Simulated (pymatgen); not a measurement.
# Nb: neutron powder diffraction

Nb is cubic, space group Im3̄m (No. 229). The neutron powder pattern was calculated from the crystal structure from 5° to 90° for neutrons of 1.225 Å (kinematic theory, the nuclei alone scatter, the atoms at rest). Lines under 0.5 % of the strongest are left out.

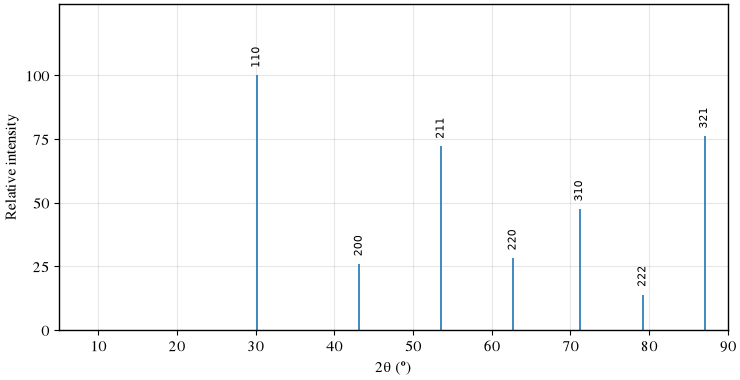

**Where would the line at 71.19° stand with neutrons of 1.8 Å?** The spacing stays at 1.052 Å, so sin θ = 1.8 / (2 × 1.052) = 0.8555 and 2θ = 117.6°.

**What d belongs to the highest line, at 2θ = 30.17°?** d = λ / (2 sin θ) = 1.2250 / (2 × sin 15.085°) = 2.353 Å; the planes are (110).

**The line at 71.19° is (310). How long is the edge of the cubic cell?** a = d√10 = 1.052 × 3.162 = 3.33 Å.

Measured cost: 3.5 s on 1 thread of Arm Neoverse N1, shared host (pymatgen, neutron powder pattern, Nb).
